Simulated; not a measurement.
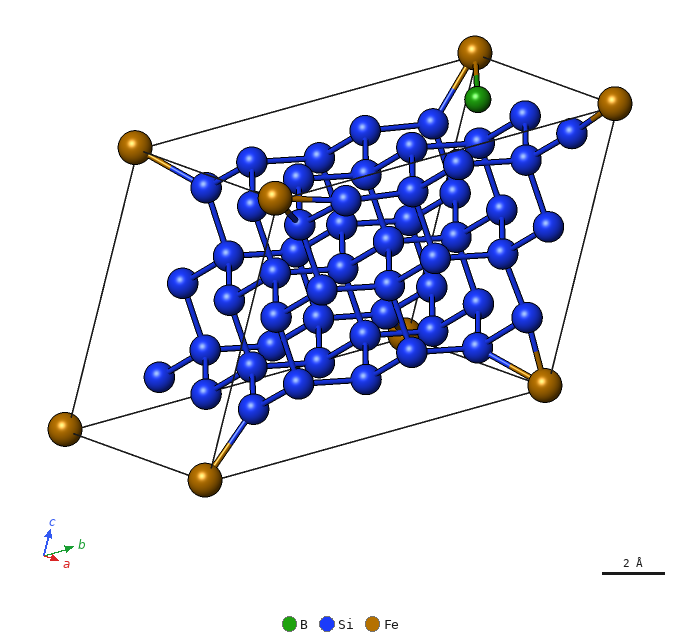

The starting structure (ball-and-stick view of the cell of the calculation, seen slightly off an axis). An atom can appear more than once, as a periodic image.

## Run report: FeSi53B, geometry relaxation (part 1 of 5)

System: FeSi53B (defect cell, 55 atoms in the cell).
Method: DFT PBE, scalar-relativistic, plane waves, PAW, spin-polarised.

The structure derives from an entry of the Crystallography Open Database.

### The input
```yaml
crystal:
  lattice:
    - [-8.2045150572, 8.2045150572, 0.0]
    - [0.0, 8.2045150572, -8.2045150572]
    - [-8.2045150572, 0.0, -8.2045150572]
  atoms:
    - { symbol: B, position: [0.2500721466, 0.9148374073, 0.9160019522] }
    - { symbol: Si, position: [0.25, 0.5833333333, 0.9166666667] }
    - { symbol: Si, position: [0.25, 0.9166666667, 0.5833333333] }
    - { symbol: Si, position: [0.25, 0.25, 0.9166666667] }
    - { symbol: Si, position: [0.25, 0.5833333333, 0.5833333333] }
    - { symbol: Si, position: [0.25, 0.9166666667, 0.25] }
    - { symbol: Si, position: [0.25, 0.25, 0.5833333333] }
    - { symbol: Si, position: [0.25, 0.5833333333, 0.25] }
    - { symbol: Si, position: [0.25, 0.25, 0.25] }
    - { symbol: Si, position: [0.5833333333, 0.9166666667, 0.9166666667] }
    - { symbol: Si, position: [0.5833333333, 0.5833333333, 0.9166666667] }
    - { symbol: Si, position: [0.5833333333, 0.9166666667, 0.5833333333] }
    - { symbol: Si, position: [0.5833333333, 0.25, 0.9166666667] }
    - { symbol: Si, position: [0.5833333333, 0.5833333333, 0.5833333333] }
    - { symbol: Si, position: [0.5833333333, 0.9166666667, 0.25] }
    - { symbol: Si, position: [0.5833333333, 0.25, 0.5833333333] }
    - { symbol: Si, position: [0.5833333333, 0.5833333333, 0.25] }
    - { symbol: Si, position: [0.5833333333, 0.25, 0.25] }
    - { symbol: Si, position: [0.911310864, 0.9199838486, 0.912534099] }
    - { symbol: Si, position: [0.9166666667, 0.5833333333, 0.9166666667] }
    - { symbol: Si, position: [0.9166666667, 0.9166666667, 0.5833333333] }
    - { symbol: Si, position: [0.9327476427, 0.2481143499, 0.9035529355] }
    - { symbol: Si, position: [0.9166666667, 0.5833333333, 0.5833333333] }
    - { symbol: Si, position: [0.9083987864, 0.9243085742, 0.2574354789] }
    - { symbol: Si, position: [0.9166666667, 0.25, 0.5833333333] }
    - { symbol: Si, position: [0.9166666667, 0.5833333333, 0.25] }
    - { symbol: Si, position: [0.9166666667, 0.25, 0.25] }
    - { symbol: Si, position: [0.1664475088, 0.8330586895, 0.1679895312] }
    - { symbol: Si, position: [0.1666666667, 0.5, 0.1666666667] }
    - { symbol: Si, position: [0.1584936738, 0.8367003332, 0.8392426945] }
    - { symbol: Si, position: [0.1666666667, 0.1666666667, 0.1666666667] }
    - { symbol: Si, position: [0.1666666667, 0.5, 0.8333333333] }
    - { symbol: Si, position: [0.1666666667, 0.8333333333, 0.5] }
    - { symbol: Si, position: [0.1568787882, 0.1704705792, 0.8360862745] }
    - { symbol: Si, position: [0.1666666667, 0.5, 0.5] }
    - { symbol: Si, position: [0.1666666667, 0.1666666667, 0.5] }
    - { symbol: Si, position: [0.5, 0.8333333333, 0.1666666667] }
    - { symbol: Si, position: [0.5, 0.5, 0.1666666667] }
    - { symbol: Si, position: [0.5, 0.8333333333, 0.8333333333] }
    - { symbol: Si, position: [0.5, 0.1666666667, 0.1666666667] }
    - { symbol: Si, position: [0.5, 0.5, 0.8333333333] }
    - { symbol: Si, position: [0.5, 0.8333333333, 0.5] }
    - { symbol: Si, position: [0.5, 0.1666666667, 0.8333333333] }
    - { symbol: Si, position: [0.5, 0.5, 0.5] }
    - { symbol: Si, position: [0.5, 0.1666666667, 0.5] }
    - { symbol: Si, position: [0.8305063018, 0.8288177043, 0.1682730727] }
    - { symbol: Si, position: [0.8333333333, 0.5, 0.1666666667] }
    - { symbol: Si, position: [0.8333333333, 0.8333333333, 0.8333333333] }
    - { symbol: Si, position: [0.8304582992, 0.1695011757, 0.1716118227] }
    - { symbol: Si, position: [0.8333333333, 0.5, 0.8333333333] }
    - { symbol: Si, position: [0.8333333333, 0.8333333333, 0.5] }
    - { symbol: Si, position: [0.8345226672, 0.1686191084, 0.8268549498] }
    - { symbol: Si, position: [0.8333333333, 0.5, 0.5] }
    - { symbol: Si, position: [0.8333333333, 0.1666666667, 0.5] }
    - { symbol: Fe, position: [-0.0054414747, -0.0075031497, 0.0090535592], spin: 4.0 }
  host:
    lattice:
      - [0.0, 2.7348383524, 2.7348383524]
      - [2.7348383524, 0.0, 2.7348383524]
      - [2.7348383524, 2.7348383524, 0.0]
    atoms:
      - { symbol: Si, position: [0.75, 0.75, 0.75] }
      - { symbol: Si, position: [0.5, 0.5, 0.5] }
basis:
  ecutwfc: 420
  xc_grid: 2
kpoints:
  mp_grid: { grid: [2, 2, 2], shift: [0.0, 0.0, 0.0] }
hamiltonian:
  xc: pbe
scf:
  occupations: { method: gaussian, width: 0.01 }
output:
  forces: true
  stress: false
  eigenvalues: true
  populations: true
  charged_corrections:
    defect_position: [0.0, 0.0, 0.0]
    epsilon: [[12.9813, 0.0, 0.0], [0.0, 12.9813, 0.0], [0.0, 0.0, 12.9813]]
  write_density: true
  write_potential: true
  elf: true
  volumetric_format: npy
magnetization:
  spin_polarized: true
relax:
  adjacent_minimum: "off"
  f_tol: 0.025
  max_steps: 60
```

Run on 4 threads of Oxide Virtual Turin-like (Zen 5), 32 GiB of memory available, shared host.

Command:
```bash
dft run input.yaml --threads 4 --pin off --max-ram 10240MiB --backend cpu --events-out ev --progress --plain --runs-dir out
```

### Output
```
Engine: dft, x86_64-unknown-linux-gnu
Pseudopotentials: kind: paw
Pseudopotential: B, paw, valence charge 3, recommended cutoff 420 eV (normal), B.paw
Pseudopotential: Si, paw, valence charge 4, recommended cutoff 420 eV (normal), Si.paw
Pseudopotential: Fe, paw, valence charge 16, recommended cutoff 420 eV (normal), Fe.paw
Functional definition: PBE
  parameter kappa = 0.804
  parameter beta = 0.06672455060314922
  exchange = pbe_x(kappa = kappa, mu = beta*pi^2/3)
  correlation = pbe_c(beta = beta)
Crystal: 55 atoms, lattice volume = 1104.559 Å³
Basis set: ecut = 420 eV, 21595 PW (Γ), exchange–correlation on 160×160×160 points (8 copies of the dense FFT grid, shifted against one another)
Bands: 173, of which v1, the nominal top of the filled ones, is band 116 counted from 1 (115 counted from 0)
Symmetry: 1 space group operations
Space group: P1 (ITA 1), of the structure as read, at distance tolerance 1.0e-4 Å
Magnetic group: BNS 1.1 (UNI 1), of the structure as read, at distance tolerance 1.0e-4 Å
k-points: 8
Non-local potential: B, projectors of the file, l = 0: 2, l = 1: 2, l = 2: 1
Non-local potential: Si, projectors of the file, l = 0: 2, l = 1: 2, l = 2: 2
Non-local potential: Fe, projectors of the file, l = 0: 3, l = 1: 2, l = 2: 3, l = 3: 1
PAW form: soft (Blöchl's): semilocal exchange-correlation on the pseudo side does not see the compensation charge
PAW one-centre angular grid: B, 110 points (default); XC on 64 Gauss nodes
PAW one-centre angular grid: Si, 110 points (default); XC on 64 Gauss nodes
PAW one-centre angular grid: Fe, 590 points (default); XC on 64 Gauss nodes
Initial density: superposition of atomic densities (chi_scale 0.1, normalization cell)
Starting moments: Σ|m| = 4 μB on 1 of 55 sites
Initial wavefunctions: pseudopotential atomic-orbital guess
Functional: x = pbe(κ = 0.804, μ = 0.2195149727645171), c = pbe(β = 0.06672455060314922)
SCF iter   1: F=—  HF=-38333.406504 eV  |F-HF|=—  |Δ(HF+E_count)|=         —  Δρ=2.37e-2 (↑2.37e-2 ↓2.28e-2)  dr2=2.14e1  dr2_m=3.26e-1  M=3.250 μB ∫|m|=4.077 μB  β_m=0.30  ethr=3.10e-3  ⟨swp⟩=6.0  Hψ=12575  notcnv=0  defer=359
Mixer restart at iter 1: flushing history
preconditioner: auto → Kerker (q_TF=auto, 2.102 Å⁻¹)  [metal: Δε(μ)=0.010 eV  Ē_g=7.889 eV  σ=0.010 eV  W_gap=0.50  n_scr=168 (ndim 8)  ℏωp=16.7 eV  f_vac=0.000  D(μ)=16.71/eV (n_scr^D=64)]
spin=Collinear: Kerker preconditioning applied to the charge; magnetization (m = ρ↑ − ρ↓) channel mixes plain (no charge-response kernel on spin).
SCF iter   2: F=—  HF=-38331.658924 eV  |F-HF|=—  |Δ(HF+E_count)|=    1.75e0  Δρ=1.84e-2 (↑1.78e-2 ↓1.84e-2)  dr2=1.31e1  dr2_m=3.15e-1  M=3.250 μB ∫|m|=3.966 μB  β_m=0.65  ethr=3.10e-3  ⟨swp⟩=1.5  Hψ=3205  notcnv=0  defer=468
SCF iter   3: F=—  HF=-38330.811090 eV  |F-HF|=—  |Δ(HF+E_count)|=   8.48e-1  Δρ=1.49e-2 (↑1.49e-2 ↓4.75e-3)  dr2=2.62e0  dr2_m=3.20e-1  M=3.000 μB ∫|m|=3.723 μB  β_m=0.56  ethr=3.10e-3  ⟨swp⟩=3.4  Hψ=4884  notcnv=0  defer=810
SCF iter   4: F=—  HF=-38330.189300 eV  |F-HF|=—  |Δ(HF+E_count)|=   6.22e-1  Δρ=6.19e-3 (↑1.66e-3 ↓6.19e-3)  dr2=9.75e-1  dr2_m=9.56e-2  M=3.000 μB ∫|m|=3.621 μB  β_m=0.68  ethr=1.14e-3  ⟨swp⟩=2.5  Hψ=5180  notcnv=0  defer=811
SCF iter   5: F=—  HF=-38330.228207 eV  |F-HF|=—  |Δ(HF+E_count)|=   3.89e-2  Δρ=2.01e-3 (↑2.01e-3 ↓1.16e-3)  dr2=1.03e-1  dr2_m=1.44e-2  M=3.000 μB ∫|m|=3.582 μB  β_m=0.73  ethr=4.22e-4  ⟨swp⟩=2.8  Hψ=3566  notcnv=0  defer=811
SCF iter   6: F=—  HF=-38330.246042 eV  |F-HF|=—  |Δ(HF+E_count)|=         —  Δρ=1.39e-3 (↑1.39e-3 ↓8.24e-4)  dr2=5.11e-2  dr2_m=1.39e-3  M=3.000 μB ∫|m|=3.543 μB  β_m=0.73  ethr=4.48e-5  ⟨swp⟩=2.6  Hψ=4195  notcnv=0  defer=812
SCF iter   7: F=—  HF=-38330.253075 eV  |F-HF|=—  |Δ(HF+E_count)|=   7.03e-3  Δρ=6.50e-4 (↑4.65e-4 ↓6.50e-4)  dr2=1.52e-2  dr2_m=2.53e-4  M=3.000 μB ∫|m|=3.534 μB  β_m=0.86  ethr=2.21e-5  ⟨swp⟩=2.3  Hψ=3458  notcnv=0  defer=812
SCF iter   8: F=—  HF=-38330.254588 eV  |F-HF|=—  |Δ(HF+E_count)|=   1.51e-3  Δρ=3.41e-4 (↑1.55e-4 ↓3.41e-4)  dr2=3.51e-3  dr2_m=1.25e-4  M=3.000 μB ∫|m|=3.524 μB  β_m=0.93  ethr=6.58e-6  ⟨swp⟩=2.8  Hψ=4776  notcnv=0  defer=812
SCF iter   9: F=—  HF=-38330.254901 eV  |F-HF|=—  |Δ(HF+E_count)|=   3.14e-4  Δρ=9.67e-5 (↑8.97e-5 ↓9.67e-5)  dr2=3.71e-4  dr2_m=3.10e-5  M=3.000 μB ∫|m|=3.522 μB  β_m=0.97  ethr=1.52e-6  ⟨swp⟩=2.0  Hψ=3441  notcnv=0  defer=812
SCF iter  10: F=—  HF=-38330.254903 eV  |F-HF|=—  |Δ(HF+E_count)|=   2.06e-6  Δρ=3.48e-5 (↑8.84e-6 ↓3.48e-5)  dr2=2.30e-5  dr2_m=2.78e-6  M=3.000 μB ∫|m|=3.523 μB  β_m=0.98  ethr=1.60e-7  ⟨swp⟩=2.0  Hψ=4668  notcnv=0  defer=812
SCF iter  11: F=—  HF=-38330.254909 eV  |F-HF|=—  |Δ(HF+E_count)|=   5.69e-6  Δρ=7.59e-6 (↑7.18e-6 ↓7.59e-6)  dr2=2.19e-6  dr2_m=2.15e-7  M=3.000 μB ∫|m|=3.524 μB  β_m=0.99  ethr=9.94e-9  ⟨swp⟩=2.0  Hψ=4609  notcnv=0  defer=812
SCF iter  12: F=-38330.254901 eV  HF=-38330.254910 eV  |F-HF|=8.51e-6  |Δ(HF+E_count)|=   5.80e-7  Δρ=1.98e-5 (↑5.02e-6 ↓1.98e-5)  dr2=9.11e-6  dr2_m=5.71e-7  M=3.000 μB ∫|m|=3.524 μB  ethr=9.49e-10  ⟨swp⟩=16.8  Hψ=25335  notcnv=0
SCF 1 converged in 12 iterations: F = -38330.254901 eV  dr2 = 9.11e-6
  greatest PAW one-centre occupation: 1.003 electrons in one spin orbital (limit 2), on the Fe atom at site 54 (counted from 0), in its partial waves of l = 1
relax step   1: F+E_penalty+E_count = -38330.25490118 eV  Δ(F+E_penalty+E_count) = +0.000e0 eV  max|allowed force component| = 2.850e0 eV/Å  Δτ_max = 0.0000 Å  (12 SCF iters, dr2 threshold 1.56e-5 eV, accepted)
Initial density: handed on by an earlier stage of this run
Starting moments: Σ|m| = 4 μB on 1 of 55 sites; this step starts from the density that it was given
Initial wavefunctions: those handed on with the density
iter 1 solved again at ethr=1.73e-4 eV; its pass at ethr=3.10e-3 eV (dr2=3.99e-1 eV) is discarded
SCF iter   1: F=—  HF=-38331.438153 eV  |F-HF|=—  |Δ(HF+E_count)|=         —  Δρ=5.28e-3 (↑4.54e-3 ↓5.28e-3)  dr2=4.00e-1  dr2_m=1.73e-1  M=3.000 μB ∫|m|=3.473 μB  β_m=0.30  ethr=1.73e-4  ⟨swp⟩=1.9  Hψ=9759  notcnv=0  defer=811
preconditioner: auto → Resta (q_TF=auto, 2.102 Å⁻¹)  ε∞=5.6  [insulator: Δε(μ)=0.017 eV  Ē_g=7.745 eV  σ=0.010 eV  W_gap=0.52  n_scr=168 (ndim 8)  ℏωp=16.7 eV  f_vac=0.000  D(μ)=18.98/eV (n_scr^D=112)  ε∞_Penn≈5.6]
spin=Collinear: Resta preconditioning applied to the charge; magnetization (m = ρ↑ − ρ↓) channel mixes plain (no charge-response kernel on spin).
SCF iter   2: F=—  HF=-38331.571523 eV  |F-HF|=—  |Δ(HF+E_count)|=   1.33e-1  Δρ=3.73e-3 (↑3.19e-3 ↓3.73e-3)  dr2=1.67e-1  dr2_m=8.74e-2  M=3.000 μB ∫|m|=3.471 μB  β_m=0.62  ethr=1.73e-4  ⟨swp⟩=1.9  Hψ=2903  notcnv=0  defer=817
SCF iter   3: F=—  HF=-38331.669485 eV  |F-HF|=—  |Δ(HF+E_count)|=   9.80e-2  Δρ=8.62e-4 (↑4.16e-4 ↓8.62e-4)  dr2=8.21e-3  dr2_m=1.88e-3  M=3.000 μB ∫|m|=3.464 μB  β_m=0.69  ethr=7.24e-5  ⟨swp⟩=3.0  Hψ=4799  notcnv=0  defer=822
SCF iter   4: F=—  HF=-38331.672422 eV  |F-HF|=—  |Δ(HF+E_count)|=   2.94e-3  Δρ=7.80e-4 (↑6.70e-4 ↓7.80e-4)  dr2=1.59e-2  dr2_m=8.77e-4  M=3.000 μB ∫|m|=3.471 μB  β_m=0.69  ethr=3.55e-6  ⟨swp⟩=3.1  Hψ=4890  notcnv=0  defer=822
SCF iter   5: F=—  HF=-38331.672785 eV  |F-HF|=—  |Δ(HF+E_count)|=   3.62e-4  Δρ=3.32e-4 (↑1.85e-4 ↓3.32e-4)  dr2=8.18e-4  dr2_m=3.46e-4  M=3.000 μB ∫|m|=3.465 μB  β_m=0.85  ethr=3.55e-6  ⟨swp⟩=2.9  Hψ=4776  notcnv=0  defer=822
SCF iter   6: F=—  HF=-38331.673294 eV  |F-HF|=—  |Δ(HF+E_count)|=   5.10e-4  Δρ=7.09e-5 (↑3.45e-5 ↓7.09e-5)  dr2=6.92e-5  dr2_m=1.32e-5  M=3.000 μB ∫|m|=3.465 μB  β_m=0.88  ethr=3.54e-7  ⟨swp⟩=2.0  Hψ=4988  notcnv=0  defer=823
SCF iter   7: F=-38331.673286 eV  HF=-38331.673308 eV  |F-HF|=2.21e-5  |Δ(HF+E_count)|=   1.37e-5  Δρ=4.08e-5 (↑1.47e-5 ↓4.08e-5)  dr2=2.84e-5  dr2_m=3.36e-6  M=3.000 μB ∫|m|=3.465 μB  ethr=3.00e-8  ⟨swp⟩=16.4  Hψ=25710  notcnv=0
SCF 2 converged in 7 iterations: F = -38331.673286 eV  dr2 = 2.84e-5
[... from here on the iterations of each SCF are left out, up to the last one ...]
relax step   2: F+E_penalty+E_count = -38331.67328607 eV  Δ(F+E_penalty+E_count) = -1.418e0 eV  max|allowed force component| = 1.122e0 eV/Å  Δτ_max = 0.1949 Å  (7 SCF iters, dr2 threshold 1.00e-4 eV, accepted)
preconditioner: auto → Kerker (q_TF=auto, 2.102 Å⁻¹)  [metal: Δε(μ)=0.001 eV  Ē_g=7.741 eV  σ=0.010 eV  W_gap=0.04  n_scr=168 (ndim 8)  ℏωp=16.7 eV  f_vac=0.000  D(μ)=14.44/eV (n_scr^D=64)]
spin=Collinear: Kerker preconditioning applied to the charge; magnetization (m = ρ↑ − ρ↓) channel mixes plain (no charge-response kernel on spin).
SCF 3 converged in 7 iterations: F = -38332.014819 eV  dr2 = 8.16e-6
relax step   3: F+E_penalty+E_count = -38332.01481875 eV  Δ(F+E_penalty+E_count) = -3.415e-1 eV  max|allowed force component| = 2.986e-1 eV/Å  Δτ_max = 0.1423 Å  (7 SCF iters, dr2 threshold 7.87e-5 eV, accepted)
preconditioner: auto → Kerker (q_TF=auto, 2.079 Å⁻¹)  [metal: Δε(μ)=0.009 eV  Ē_g=7.741 eV  σ=0.010 eV  W_gap=0.49  n_scr=168 (ndim 8)  ℏωp=16.7 eV  f_vac=0.000  D(μ)=11.60/eV (n_scr^D=58)]
spin=Collinear: Kerker preconditioning applied to the charge; magnetization (m = ρ↑ − ρ↓) channel mixes plain (no charge-response kernel on spin).
SCF 4 converged in 8 iterations: F = -38332.041662 eV  dr2 = 1.60e-6
relax step   4: F+E_penalty+E_count = -38332.04166232 eV  Δ(F+E_penalty+E_count) = -2.684e-2 eV  max|allowed force component| = 8.951e-2 eV/Å  Δτ_max = 0.0600 Å  (8 SCF iters, dr2 threshold 6.32e-6 eV, accepted)
preconditioner: auto → Resta (q_TF=auto, 2.102 Å⁻¹)  ε∞=5.6  [insulator: Δε(μ)=0.011 eV  Ē_g=7.739 eV  σ=0.010 eV  W_gap=0.55  n_scr=168 (ndim 8)  ℏωp=16.7 eV  f_vac=0.000  D(μ)=10.63/eV (n_scr^D=50)  ε∞_Penn≈5.6]
spin=Collinear: Resta preconditioning applied to the charge; magnetization (m = ρ↑ − ρ↓) channel mixes plain (no charge-response kernel on spin).
SCF 5 converged in 8 iterations: F = -38332.044575 eV  dr2 = 9.56e-8
relax step   5: F+E_penalty+E_count = -38332.04457463 eV  Δ(F+E_penalty+E_count) = -2.912e-3 eV  max|allowed force component| = 4.014e-2 eV/Å  Δτ_max = 0.0089 Å  (8 SCF iters, accepted)
SCF iter   1: F=—  HF=-38332.041936 eV  |F-HF|=—  |Δ(HF+E_count)|=         —  Δρ=8.79e-4 (↑7.62e-4 ↓8.79e-4)  dr2=1.94e-3  dr2_m=6.23e-3  M=3.000 μB ∫|m|=3.449 μB  β_m=0.65  ethr=6.28e-6  ⟨swp⟩=3.0  Hψ=5387  notcnv=0  defer=818
preconditioner: auto → Resta (q_TF=auto, 2.102 Å⁻¹)  ε∞=5.6  [insulator: Δε(μ)=0.010 eV  Ē_g=7.739 eV  σ=0.010 eV  W_gap=0.52  n_scr=168 (ndim 8)  ℏωp=16.7 eV  f_vac=0.000  D(μ)=10.98/eV (n_scr^D=58)  ε∞_Penn≈5.6]
spin=Collinear: Resta preconditioning applied to the charge; magnetization (m = ρ↑ − ρ↓) channel mixes plain (no charge-response kernel on spin).
SCF iter   2: F=—  HF=-38332.044843 eV  |F-HF|=—  |Δ(HF+E_count)|=   2.91e-3  Δρ=3.22e-4 (↑2.71e-4 ↓3.22e-4)  dr2=2.42e-4  dr2_m=7.95e-4  M=3.000 μB ∫|m|=3.448 μB  β_m=0.64  ethr=8.41e-7  ⟨swp⟩=2.0  Hψ=5091  notcnv=0  defer=818
SCF iter   3: F=—  HF=-38332.045371 eV  |F-HF|=—  |Δ(HF+E_count)|=   5.28e-4  Δρ=1.19e-4 (↑1.19e-4 ↓3.59e-5)  dr2=1.15e-4  dr2_m=3.14e-5  M=3.000 μB ∫|m|=3.448 μB  β_m=0.52  ethr=1.05e-7  ⟨swp⟩=2.9  Hψ=4746  notcnv=0  defer=818
SCF iter   4: F=—  HF=-38332.045325 eV  |F-HF|=—  |Δ(HF+E_count)|=   4.57e-5  Δρ=2.27e-5 (↑1.52e-5 ↓2.27e-5)  dr2=5.34e-6  dr2_m=2.67e-6  M=3.000 μB ∫|m|=3.448 μB  β_m=0.72  ethr=4.96e-8  ⟨swp⟩=2.4  Hψ=4677  notcnv=0  defer=818
SCF iter   5: F=—  HF=-38332.045329 eV  |F-HF|=—  |Δ(HF+E_count)|=   4.32e-6  Δρ=8.78e-6 (↑8.78e-6 ↓6.87e-6)  dr2=4.51e-7  dr2_m=5.26e-7  M=3.000 μB ∫|m|=3.447 μB  β_m=0.86  ethr=2.31e-9  ⟨swp⟩=2.0  Hψ=4617  notcnv=0  defer=818
SCF iter   6: F=—  HF=-38332.045330 eV  |F-HF|=—  |Δ(HF+E_count)|=   3.74e-7  Δρ=2.79e-6 (↑2.79e-6 ↓1.81e-6)  dr2=5.10e-8  dr2_m=4.41e-8  M=3.000 μB ∫|m|=3.447 μB  β_m=0.93  ethr=1.95e-10  ⟨swp⟩=2.7  Hψ=4693  notcnv=0  defer=818
SCF iter   7: F=—  HF=-38332.045330 eV  |F-HF|=—  |Δ(HF+E_count)|=   1.08e-8  Δρ=1.90e-6 (↑1.18e-6 ↓1.90e-6)  dr2=1.26e-7  dr2_m=1.69e-9  M=3.000 μB ∫|m|=3.447 μB  β_m=0.91  ethr=2.21e-11  ⟨swp⟩=2.9  Hψ=4697  notcnv=0  defer=818
SCF iter   8: F=-38332.045330 eV  HF=-38332.045330 eV  |F-HF|=5.20e-8  |Δ(HF+E_count)|=   5.15e-9  Δρ=1.28e-6 (↑5.91e-7 ↓1.28e-6)  dr2=5.36e-8  dr2_m=1.26e-9  M=3.000 μB ∫|m|=3.447 μB  ethr=2.21e-11  ⟨swp⟩=12.2  Hψ=20109  notcnv=0
SCF 6 converged in 8 iterations: F = -38332.045330 eV  dr2 = 5.36e-8
relax step   6: F+E_penalty+E_count = -38332.04532951 eV  Δ(F+E_penalty+E_count) = -7.549e-4 eV  max|allowed force component| = 1.449e-2 eV/Å  Δτ_max = 0.0150 Å  (8 SCF iters, accepted)
```

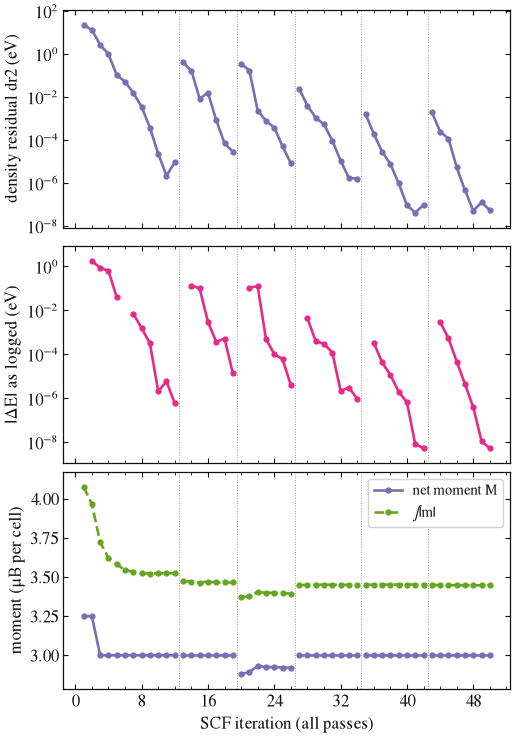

Convergence of the self-consistent field: density residual dr2, size of the energy change and magnetic moment against the SCF iteration. The dotted lines part the SCF passes of the relaxation: geometry steps, rejected trials and re-solves on a re-selected basis. The 6 passes take 7 to 12 iterations each, 50 in all. The net moment goes from 3.2 to 3.0 μB per cell.

The PBE relaxation behind this (55 atoms in its input) took 7.6 min of wall time on 4 threads of virtual AMD Turin (Zen 5). The machine was shared with other jobs. The program was a development build.
